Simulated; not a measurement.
# Magnetic transition of MnS from computed couplings

MnS (space group P6₃mc, No. 186), a = 3.954 Å and c = 6.343 Å. Exchange couplings were computed with PBEsol+U (a plane-wave cutoff of 420 eV and 8 × 4 × 4 k-points for the magnetic cell of 8 atoms), with U = 4 eV on Mn d, in the antiferromagnetic state. A classical Heisenberg model with these couplings (pairs out to 6.3 Å, 512 spins in a periodic cell) was then sampled by Monte Carlo. The order parameter is 1 when all spins follow the pattern of the state that the couplings come from.

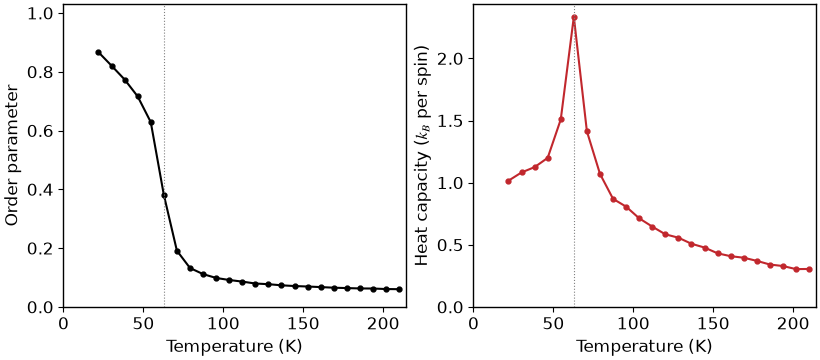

The heat capacity is highest at 63 K, and the order parameter falls through one half at 59 K. Mean-field theory with the same couplings gives 183 K, 191 % more: it leaves out fluctuations, and the small cell moves the peak down by a few per cent too. The heat capacity tends to about 1 k_B per spin at low temperature, as it must for classical spins; real, quantum spins freeze out and it goes to zero. The measured Néel temperature is about 80 K (PMC8552351), though the pattern of that order isn't compared here. The cell is a computed one from the Materials Project, not a measured one. The structure is taken as given: this run doesn't tell whether it is the form that the compound takes at room conditions.

Measured cost: 12 min on 4 threads of Arm Neoverse V1, shared host (SCF, exchange couplings and bands, from a saved state, PBEsol+U, spin-polarised, MnS, 8 atoms, k-mesh 8×4×4, cutoff 420 eV). The earlier runs whose files it reads are not counted.
